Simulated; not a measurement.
# Cubic BN: how well the lattice conducts heat

BN (space group F4̄3m, No. 216); a = 3.580 Å. LDA force constants from the program, at the computed lattice constants; third-order terms from a 4 × 4 × 4 supercell, between atoms up to 4.1 Å apart, 29 × 29 × 29 phonon wavevectors.

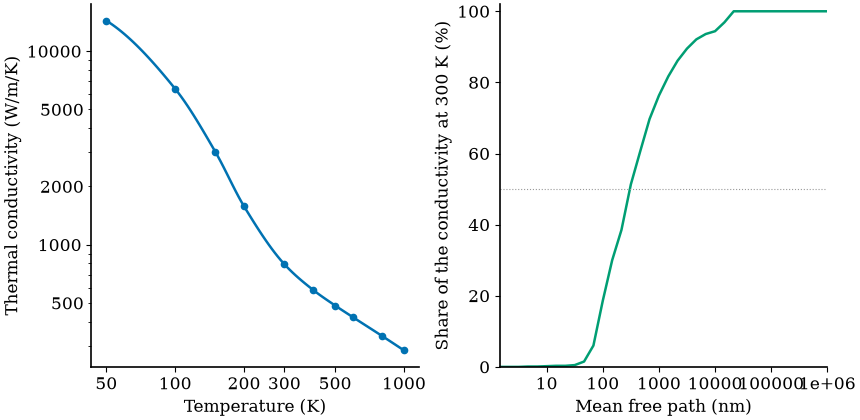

At 300 K the lattice conducts 790 W/m/K. From 300 K up the conductivity falls as T to the power −0.84, near but not exactly 1/T. Half of the heat at 300 K is carried by phonons with mean free paths under 310 nm. A film or grain of 300 nm would therefore conduct clearly worse than the bulk. Steps at the longest paths come from the finite mesh of wavevectors. Heat carried by coherences between modes is counted too, which can flatten the curve where phonons are strongly damped. Three-phonon scattering and scattering by natural isotopes are included in the relaxation-time approximation, which counts normal processes as resistive and so tends to lie low. Four-phonon processes, which would lower the values, aren't included, nor are surfaces and defects, which limit real samples at low temperature.

Run time: 3.3 min on 1 × NVIDIA GB200 with 18 threads of Arm Neoverse V2, shared host (finite-displacement phonons and thermal conductivity, LDA, BN, 2 atoms in the unit cell, k-mesh 12×12×12, cutoff 420 eV, supercell 4×4×4, third-order supercell 4×4×4, dense mesh 29×29×29).
